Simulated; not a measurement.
**AlN+ (doublet): from Hartree-Fock to the top rungs, cc-pVDZ**

Aim: climb from Hartree-Fock through coupled cluster and multireference methods for AlN+ (doublet) at one geometry and basis, and see what each rung misses.

Program: an electronic-structure code, Gaussian basis. Level of theory: cc-pVDZ, core rule «outside noble gas», up to 6 orbitals frozen. These are calculated values, not measurements.

The runs, in order: UHF; CCSD(T) on ROHF; CCSD(T) on UHF; BCCD(T) on ROHF; CISD; CCSDT(Q) on ROHF; CCSDT(Q) on UHF; CASSCF and MRCISD+Q, 7 electrons in 8 orbitals; CASSCF and NEVPT4(SD), 7 electrons in 8 orbitals; CASSCF and NEVPT2, 7 electrons in 8 orbitals; Full CI; Full CI in the symmetry of the determinant.

9 further runs of the same task are left out: 1 for a known fault of the program, 1 that didn't finish, 7 set aside as unsound or not needed.

### Step 1. The system

The geometry is a PBE0/def2-TZVP stationary point (not a proven minimum) of the parent state, kept for this charge and spin.

2 atoms, charge 1, spin multiplicity 2.

Atoms are counted from 1 here; the program's logs count them from 0.

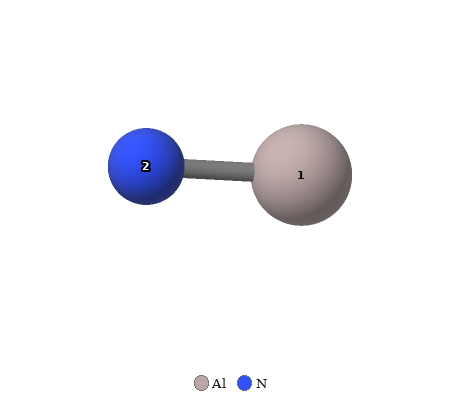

The structure; aluminium light grey, nitrogen blue; atoms are numbered from 1 in the order of the file.

Coordinates:

| atom | x (Å) | y (Å) | z (Å) |
| --- | --- | --- | --- |
| Al1 | 0.00000 | 0.00000 | 0.00000 |
| N2 | 0.00000 | 0.00000 | 1.66809 |

In the tables R marks a restricted open-shell determinant and U an unrestricted one; 'valence' is the active space of 7 electrons in 8 orbitals; energies count from the table's Hartree-Fock row.

### Step 2. UHF

in.yaml

```yaml
crystal:
  periodic: [false, false, false]
  atoms:
    - {symbol: Al, position_ang: [0.000000, 0.000000, 0.000000]}
    - {symbol: N, position_ang: [0.000000, 0.000000, 1.668087]}
basis:
  gaussian: {orbitals: cc-pVDZ}
total_charge: 1
magnetization: {spin_polarized: true, initial_magnetization: 1}
hamiltonian: {xc: hf}
output: {orbitals: {seedname: orbitals}}
```

Command:

```sh
> dft run in.yaml --threads 1 --pin off --events-out ev --progress --plain --max-ram 2393MiB
```

The log of the run:

```text
Functional definition: HF
  name "HF"
  cite "Fock, Z. Phys. 61, 126 (1930) doi:10.1007/BF01340294"
  parent pbe
  exchange = exact_x
  correlation = 0
318 factors; integrals over basis functions are off by at most 4.0e-4 eV
mean field evaluation 1: about -8040.6890 eV, gradient 4.2e1 eV
mean field evaluation 2: about -8040.6925 eV, gradient 4.2e1 eV
mean field evaluation 4: about -8051.2171 eV, gradient 4.8e0 eV
mean field evaluation 8: about -8051.5631 eV, gradient 1.6e0 eV
mean field evaluation 16: about -8053.4865 eV, gradient 3.8e-4 eV
mean field evaluation 32: about -8053.8610 eV, gradient 1.6e-5 eV
mean field evaluation 64: about -8053.4909 eV, gradient 5.0e0 eV
mean field evaluation 96: about -8051.4701 eV, gradient 1.4e1 eV
mean field evaluation 128: about -8052.6539 eV, gradient 8.4e-1 eV
mean field evaluation 160: about -8050.6872 eV, gradient 7.0e0 eV
mean field evaluation 192: about -8048.6528 eV, gradient 4.1e0 eV
mean field evaluation 224: about -8051.6075 eV, gradient 5.1e-5 eV
mean field evaluation 256: about -8049.7952 eV, gradient 2.5e0 eV
mean field -8053.86104735 eV, -295.9739343870 hartree, gradient 1.6e-5 eV, S^2 1.762186; 11 other end points of the search recorded, 0 dependent functions left out
reference -8053.86104735 eV, -295.9739343870 hartree; 10, 9 occupied and 22, 23 virtual orbitals, 318 factors
Total energy: -8053.86104735 eV, -295.9739343870 hartree
```

It took 0.84 s on 1 thread of Arm Neoverse V1, shared host.

From the report: ⟨S²⟩ of the determinant 1.762 (pure doublet: 0.75). The determinant is far from a pure spin state, so its energy mixes those of several spin states (harmless only where they are near-degenerate, as at dissociation).

### Step 3. CCSD(T) on ROHF

in.yaml

```yaml
crystal:
  periodic: [false, false, false]
  atoms:
    - {symbol: Al, position_ang: [0.000000, 0.000000, 0.000000]}
    - {symbol: N, position_ang: [0.000000, 0.000000, 1.668087]}
basis:
  gaussian: {orbitals: cc-pVDZ}
total_charge: 1
magnetization: {spin_polarized: false, initial_magnetization: 1}
correlation: {method: ccsd_t, electrons: outside_noble_gas}
```

The command is unchanged.

The log of the run, cut to the lines that bear on the results:

```text
Functional definition: HF
  name "HF"
  cite "Fock, Z. Phys. 61, 126 (1930) doi:10.1007/BF01340294"
  parent pbe
[...]
318 factors; integrals over basis functions are off by at most 4.0e-4 eV
[...]
mean field -8051.53035226 eV, -295.8882829222 hartree, gradient 5.8e-6 eV, S^2 0.750000; 12 other end points of the search recorded, 0 dependent functions left out
[...]
determinant -8051.53035226 eV, -295.8882829222 hartree, with singles and doubles -8057.41974803 eV, -296.1047142249 hartree
determinant -8051.41791406 eV, -295.8841508947 hartree, with singles and doubles -8055.85089652 eV, -296.0470599954 hartree
determinant -8049.33627002 eV, -295.8076518871 hartree, with singles and doubles -8054.61897979 eV, -296.0017878904 hartree
determinant -8049.14484441 eV, -295.8006171256 hartree, with singles and doubles -8053.38749118 eV, -295.9565315186 hartree
determinant -8046.13772155 eV, -295.6901073989 hartree, with singles and doubles -8050.97441293 eV, -295.8678525287 hartree
determinant -8051.53035226 eV, -295.8882829222 hartree, with singles and doubles -8057.44492015 eV, -296.1056392831 hartree
unrestricted determinant -8053.86104735 eV, -295.9739343870 hartree, S^2 1.7622
6 core orbitals not correlated: weight in the atoms' cores, before any rotation towards them, 1.000 or more for the frozen orbitals, at most 0.000 for the correlated occupied ones
reference -8051.53035226 eV, -295.8882829222 hartree; 4, 3 occupied and 22, 23 virtual orbitals, 318 factors
second order -5.06125567 eV of doubles, -0.07057690 eV of singles
cycle   1  -5.24087318 eV  change   -2.3e-1 eV  update   1.2e-1
[...]
cycle  20  -5.91455727 eV  change    4.0e-6 eV  update   2.4e-6
perturbative correction -0.34532719 eV, -0.0126905401 hartree
WARN: these amplitudes may be one of several solutions (largest doubles amplitude 0.27, level shift 0.55 eV)
Total energy: -8057.79023672 eV, -296.1183294329 hartree
```

Run time: 2.7 s. Hardware: 1 thread of Arm Neoverse V1, shared host.

From the report: correlation -6.2599 eV; T1 0.083; largest double amplitude 0.27. The report flags that the cluster equations may have other roots.

### Step 4. CCSD(T) on UHF

Changes to in.yaml since step 3:

```diff
@@ -8,3 +8,3 @@
 total_charge: 1
-magnetization: {spin_polarized: false, initial_magnetization: 1}
+magnetization: {spin_polarized: true, initial_magnetization: 1}
 correlation: {method: ccsd_t, electrons: outside_noble_gas}
```

The command is unchanged.

The log of the run, cut to the lines that bear on the results:

```text
Functional definition: HF
  name "HF"
  cite "Fock, Z. Phys. 61, 126 (1930) doi:10.1007/BF01340294"
  parent pbe
[...]
318 factors; integrals over basis functions are off by at most 4.0e-4 eV
[...]
mean field -8053.86104735 eV, -295.9739343870 hartree, gradient 7.7e-7 eV, S^2 1.762186; 18 other end points of the search recorded, 0 dependent functions left out
determinant -8053.86104735 eV, -295.9739343870 hartree, with singles and doubles -8057.53397785 eV, -296.1089120933 hartree
determinant -8053.48646114 eV, -295.9601685977 hartree, with singles and doubles -8057.44200713 eV, -296.1055322316 hartree
determinant -8053.25615153 eV, -295.9517048757 hartree, with singles and doubles -8057.11888349 eV, -296.0936576570 hartree
determinant -8052.67854795 eV, -295.9304783357 hartree, with singles and doubles -8056.98485319 eV, -296.0887321341 hartree
[...]
determinant -8052.67854795 eV, -295.9304783357 hartree, with singles and doubles -8057.23735623 eV, -296.0980114498 hartree
determinant -8052.67674868 eV, -295.9304122137 hartree, with singles and doubles -8057.25216439 eV, -296.0985556396 hartree
determinant -8051.60748087 eV, -295.8911173463 hartree, with singles and doubles -8057.43705154 eV, -296.1053501171 hartree
6 core orbitals not correlated: weight in the atoms' cores, before any rotation towards them, 1.000 or more for the frozen orbitals, at most 0.000 for the correlated occupied ones
reference -8051.60748087 eV, -295.8911173463 hartree; 4, 3 occupied and 22, 23 virtual orbitals, 318 factors
second order -5.00773366 eV of doubles, -0.00000000 eV of singles
cycle   1  -5.12181625 eV  change   -2.0e-1 eV  update   1.2e-1
[...]
cycle  21  -5.82955885 eV  change    2.6e-6 eV  update   1.6e-6
perturbative correction -0.35373545 eV, -0.0129995382 hartree
WARN: these amplitudes may be one of several solutions (largest doubles amplitude 0.28, level shift 0.40 eV)
Total energy: -8057.79077517 eV, -296.1183492208 hartree
```

Wall time 4.4 s (1 thread of Arm Neoverse V1, shared host).

From the report: ⟨S²⟩ of the determinant 0.764 (pure doublet: 0.75); correlation -6.1833 eV; T1 0.088; largest double amplitude 0.28. The report flags that the cluster equations may have other roots.

### Step 5. BCCD(T) on ROHF

Changes to in.yaml since step 4:

```diff
@@ -8,3 +8,3 @@
 total_charge: 1
-magnetization: {spin_polarized: true, initial_magnetization: 1}
-correlation: {method: ccsd_t, electrons: outside_noble_gas}
+magnetization: {spin_polarized: false, initial_magnetization: 1}
+correlation: {method: bccd_t, electrons: outside_noble_gas}
```

Same command.

The log of the run, cut to the lines that bear on the results:

```text
Functional definition: HF
  name "HF"
  cite "Fock, Z. Phys. 61, 126 (1930) doi:10.1007/BF01340294"
  parent pbe
[...]
318 factors; integrals over basis functions are off by at most 4.0e-4 eV
[...]
mean field -8051.53035226 eV, -295.8882829222 hartree, gradient 5.8e-6 eV, S^2 0.750000; 12 other end points of the search recorded, 0 dependent functions left out
[...]
determinant -8051.53035226 eV, -295.8882829222 hartree, with singles and doubles -8057.41974803 eV, -296.1047142249 hartree
determinant -8051.41791406 eV, -295.8841508947 hartree, with singles and doubles -8055.85089652 eV, -296.0470599954 hartree
determinant -8049.33627002 eV, -295.8076518871 hartree, with singles and doubles -8054.61897979 eV, -296.0017878904 hartree
determinant -8049.14484441 eV, -295.8006171256 hartree, with singles and doubles -8053.38749118 eV, -295.9565315186 hartree
determinant -8046.13772155 eV, -295.6901073989 hartree, with singles and doubles -8050.97441293 eV, -295.8678525287 hartree
determinant -8051.53035226 eV, -295.8882829222 hartree, with singles and doubles -8057.44492015 eV, -296.1056392831 hartree
unrestricted determinant -8053.86104735 eV, -295.9739343870 hartree, S^2 1.7622
6 core orbitals not correlated: weight in the atoms' cores, before any rotation towards them, 1.000 or more for the frozen orbitals, at most 0.000 for the correlated occupied ones
reference -8051.53035226 eV, -295.8882829222 hartree; 4, 3 occupied and 22, 23 virtual orbitals, 318 factors
second order -5.06125567 eV of doubles, -0.07057690 eV of singles
cycle   1  -5.79090235 eV  change    1.2e-1 eV  update   4.4e-2
[...]
cycle  19  -5.92487978 eV  change    2.6e-6 eV  update   3.4e-6
perturbative correction -0.28152482 eV, -0.0103458464 hartree
WARN: these amplitudes may be one of several solutions (largest doubles amplitude 0.20, level shift 0.55 eV)
Total energy: -8057.73675686 eV, -296.1163640844 hartree
```

Run time: 3 s. Hardware: 1 thread of Arm Neoverse V1, shared host.

From the report: correlation -6.2064 eV; largest double amplitude 0.20. The report flags that the cluster equations may have other roots.

### Step 6. CISD

Changes to in.yaml since step 5:

```diff
@@ -9,2 +9,2 @@
 magnetization: {spin_polarized: false, initial_magnetization: 1}
-correlation: {method: bccd_t, electrons: outside_noble_gas}
+correlation: {active_space: {ras: {orbitals: [3, 1, 22], electrons: 7, max_holes: 2, max_particles: 2}, fixed_orbitals: true}}
```

Launched as before.

The log of the run, cut to the lines that bear on the results:

```text
Functional definition: HF
  name "HF"
  cite "Fock, Z. Phys. 61, 126 (1930) doi:10.1007/BF01340294"
  parent pbe
[...]
318 factors; integrals over basis functions are off by at most 4.0e-4 eV
[...]
mean field -8051.53035226 eV, -295.8882829222 hartree, gradient 2.9e-6 eV, S^2 0.750000; 13 other end points of the search recorded, 0 dependent functions left out
reference -8051.53035226 eV, -295.8882829222 hartree; 10, 9 occupied and 22, 23 virtual orbitals, 318 factors
state -8056.98075443 eV, -296.0885815076 hartree
Total energy: -8056.98075443 eV, -296.0885815076 hartree
```

Run time: 1.4 s. Hardware: 1 thread of Arm Neoverse V1, shared host.

From the report: 3,204 determinants.

### Step 7. CCSDT(Q) on ROHF

Changes to in.yaml since step 6:

```diff
@@ -9,2 +9,2 @@
 magnetization: {spin_polarized: false, initial_magnetization: 1}
-correlation: {active_space: {ras: {orbitals: [3, 1, 22], electrons: 7, max_holes: 2, max_particles: 2}, fixed_orbitals: true}}
+correlation: {method: ccsdt_q, electrons: outside_noble_gas}
```

Launched as before.

The log of the run, cut to the lines that bear on the results:

```text
Functional definition: HF
  name "HF"
  cite "Fock, Z. Phys. 61, 126 (1930) doi:10.1007/BF01340294"
  parent pbe
[...]
574 factors; integrals over basis functions are off by at most 8.7e-8 eV
[...]
mean field -8051.53044226 eV, -295.8882862296 hartree, gradient 5.9e-6 eV, S^2 0.750000; 12 other end points of the search recorded, 0 dependent functions left out
[...]
determinant -8051.53044226 eV, -295.8882862296 hartree, with singles and doubles -8057.41984372 eV, -296.1047177414 hartree
determinant -8051.41801275 eV, -295.8841545215 hartree, with singles and doubles -8055.85099957 eV, -296.0470637824 hartree
determinant -8049.33636240 eV, -295.8076552822 hartree, with singles and doubles -8054.61907272 eV, -296.0017913055 hartree
determinant -8049.14495225 eV, -295.8006210889 hartree, with singles and doubles -8053.38761857 eV, -295.9565362004 hartree
determinant -8046.13782487 eV, -295.6901111959 hartree, with singles and doubles -8050.97451436 eV, -295.8678562562 hartree
determinant -8051.53044226 eV, -295.8882862296 hartree, with singles and doubles -8057.44501440 eV, -296.1056427469 hartree
unrestricted determinant -8053.86114846 eV, -295.9739381029 hartree, S^2 1.7622
6 core orbitals not correlated: weight in the atoms' cores, before any rotation towards them, 1.000 or more for the frozen orbitals, at most 0.000 for the correlated occupied ones
reference -8051.53044226 eV, -295.8882862296 hartree; 4, 3 occupied and 22, 23 virtual orbitals, 574 factors
second order -5.06127523 eV of doubles, -0.07057679 eV of singles
cycle   1  -5.24088037 eV  change   -2.3e-1 eV  update   1.3e-1
[...]
cycle  31  -6.30294201 eV  change   -3.1e-7 eV  update   3.0e-7
perturbative correction -0.05080350 eV, -0.0018669941 hartree
WARN: these amplitudes may be one of several solutions (largest doubles amplitude 0.33, level shift 0.55 eV)
Total energy: -8057.88418777 eV, -296.1217820703 hartree
```

Run time: 8 s. Hardware: 1 thread of Arm Neoverse V1, shared host.

From the report: correlation -6.3537 eV; T1 0.071; largest double amplitude 0.33. The report flags that the cluster equations may have other roots.

### Step 8. CCSDT(Q) on UHF

Changes to in.yaml since step 7:

```diff
@@ -8,3 +8,3 @@
 total_charge: 1
-magnetization: {spin_polarized: false, initial_magnetization: 1}
+magnetization: {spin_polarized: true, initial_magnetization: 1}
 correlation: {method: ccsdt_q, electrons: outside_noble_gas}
```

Launched as before.

The log of the run, cut to the lines that bear on the results:

```text
Functional definition: HF
  name "HF"
  cite "Fock, Z. Phys. 61, 126 (1930) doi:10.1007/BF01340294"
  parent pbe
[...]
574 factors; integrals over basis functions are off by at most 8.7e-8 eV
[...]
mean field -8053.86114846 eV, -295.9739381029 hartree, gradient 7.6e-7 eV, S^2 1.762186; 18 other end points of the search recorded, 0 dependent functions left out
determinant -8053.86114846 eV, -295.9739381029 hartree, with singles and doubles -8057.53407837 eV, -296.1089157872 hartree
determinant -8053.48655575 eV, -295.9601720745 hartree, with singles and doubles -8057.44210007 eV, -296.1055356471 hartree
determinant -8053.25625246 eV, -295.9517085846 hartree, with singles and doubles -8057.11898605 eV, -296.0936614259 hartree
determinant -8052.67864575 eV, -295.9304819295 hartree, with singles and doubles -8056.98493791 eV, -296.0887352477 hartree
[...]
determinant -8052.67864575 eV, -295.9304819295 hartree, with singles and doubles -8057.23744318 eV, -296.0980146452 hartree
determinant -8052.67684651 eV, -295.9304158088 hartree, with singles and doubles -8057.25225982 eV, -296.0985591468 hartree
determinant -8051.60757091 eV, -295.8911206552 hartree, with singles and doubles -8057.43714661 eV, -296.1053536110 hartree
6 core orbitals not correlated: weight in the atoms' cores, before any rotation towards them, 1.000 or more for the frozen orbitals, at most 0.000 for the correlated occupied ones
reference -8051.60757091 eV, -295.8911206552 hartree; 4, 3 occupied and 22, 23 virtual orbitals, 574 factors
second order -5.00775329 eV of doubles, -0.00000000 eV of singles
cycle   1  -5.12182446 eV  change   -2.0e-1 eV  update   1.4e-1
[...]
cycle  30  -6.22480114 eV  change    7.1e-7 eV  update   5.0e-7
perturbative correction -0.06151323 eV, -0.0022605694 hartree
WARN: these amplitudes may be one of several solutions (largest doubles amplitude 0.33, level shift 0.40 eV)
Total energy: -8057.89388528 eV, -296.1221384472 hartree
```

Wall time 10 s (1 thread of Arm Neoverse V1, shared host).

From the report: ⟨S²⟩ of the determinant 0.764 (pure doublet: 0.75); correlation -6.2863 eV; T1 0.076; largest double amplitude 0.33. The report flags that the cluster equations may have other roots.

### Step 9. CASSCF and MRCISD+Q, 7 electrons in 8 orbitals

in.yaml

```yaml
crystal:
  periodic: [false, false, false]
  atoms:
    - {symbol: Al, position_ang: [0.000000, 0.000000, 0.000000]}
    - {symbol: N, position_ang: [0.000000, 0.000000, 1.668087]}
basis:
  gaussian: {orbitals: cc-pVDZ}
total_charge: 1
magnetization: {spin_polarized: false, initial_magnetization: 1}
correlation: {method: fic_mrcisd_q, electrons: outside_noble_gas, active_space: {window: {electrons: 7, orbitals: 8}, shells: [{species: Al, l: s, shell: 3}, {species: Al, l: p, shell: 3}, {species: "N", l: s, shell: 2}, {species: "N", l: p, shell: 2}]}}
```

Same command.

The log of the run, cut to the lines that bear on the results:

```text
Functional definition: HF
  name "HF"
  cite "Fock, Z. Phys. 61, 126 (1930) doi:10.1007/BF01340294"
  parent pbe
[...]
574 factors; integrals over basis functions are off by at most 8.7e-8 eV
[...]
mean field -8051.53044226 eV, -295.8882862296 hartree, gradient 7.3e-7 eV, S^2 0.750000; 13 other end points of the search recorded, 0 dependent functions left out
reference -8051.53044226 eV, -295.8882862296 hartree; 10, 9 occupied and 22, 23 virtual orbitals, 574 factors
state -8055.53136914 eV, -296.0353175806 hartree
contracted CI cycle   1: correlation 0.00000000 eV, 0.0000000000 hartree, residual 1.37e1 eV
contracted CI cycle   2: correlation -2.15867007 eV, -0.0793296619 hartree, residual 2.39e0 eV
contracted CI cycle   3: correlation -2.22598089 eV, -0.0818032888 hartree, residual 5.57e-1 eV
contracted CI cycle   4: correlation -2.23047368 eV, -0.0819683958 hartree, residual 1.92e-1 eV
contracted CI cycle   5: correlation -2.23095295 eV, -0.0819860087 hartree, residual 6.54e-2 eV
contracted CI cycle   6: correlation -2.23100448 eV, -0.0819879023 hartree, residual 1.69e-2 eV
contracted CI cycle   7: correlation -2.23100815 eV, -0.0819880372 hartree, residual 4.37e-3 eV
contracted CI cycle   8: correlation -2.23100840 eV, -0.0819880465 hartree, residual 1.18e-3 eV
state -8055.53136914 eV, -296.0353175806 hartree; corrected -8057.83818485 eV, -296.1200914945 hartree
Total energy: -8057.83818485 eV, -296.1200914945 hartree
Checks for a lower state left out: starts, orbital_swaps
```

It took 4.2 s on 1 thread of Arm Neoverse V1, shared host.

From the report: 980 determinants; active occupations 1.98, 1.94, 1.69, 0.99, 0.31, 0.06, 0.02, 0.01.

### Step 10. CASSCF and NEVPT4(SD), 7 electrons in 8 orbitals

in.yaml

```yaml
crystal:
  periodic: [false, false, false]
  atoms:
    - {symbol: Al, position_ang: [0.000000, 0.000000, 0.000000]}
    - {symbol: N, position_ang: [0.000000, 0.000000, 1.668087]}
basis:
  gaussian: {orbitals: cc-pVDZ}
total_charge: 1
magnetization: {spin_polarized: false, initial_magnetization: 1}
correlation: {method: fic_nevpt4_sd, electrons: outside_noble_gas, active_space: {window: {electrons: 7, orbitals: 8}, shells: [{species: Al, l: s, shell: 3}, {species: Al, l: p, shell: 3}, {species: "N", l: s, shell: 2}, {species: "N", l: p, shell: 2}]}}
```

The command is unchanged.

The log of the run, cut to the lines that bear on the results:

```text
Functional definition: HF
  name "HF"
  cite "Fock, Z. Phys. 61, 126 (1930) doi:10.1007/BF01340294"
  parent pbe
[...]
574 factors; integrals over basis functions are off by at most 8.7e-8 eV
[...]
mean field -8051.53044226 eV, -295.8882862296 hartree, gradient 7.3e-7 eV, S^2 0.750000; 13 other end points of the search recorded, 0 dependent functions left out
reference -8051.53044226 eV, -295.8882862296 hartree; 10, 9 occupied and 22, 23 virtual orbitals, 574 factors
state -8055.53136914 eV, -296.0353175806 hartree
state -8055.53136914 eV, -296.0353175806 hartree; corrected -8057.79760921 eV, -296.1186003670 hartree
Total energy: -8057.79760921 eV, -296.1186003670 hartree
Checks for a lower state left out: starts, orbital_swaps
```

It took 4.1 s on 1 thread of Arm Neoverse V1, shared host.

From the report: 980 determinants; active occupations 1.98, 1.94, 1.69, 0.99, 0.31, 0.06, 0.02, 0.01.

(Part 1 of 2 ends here.)
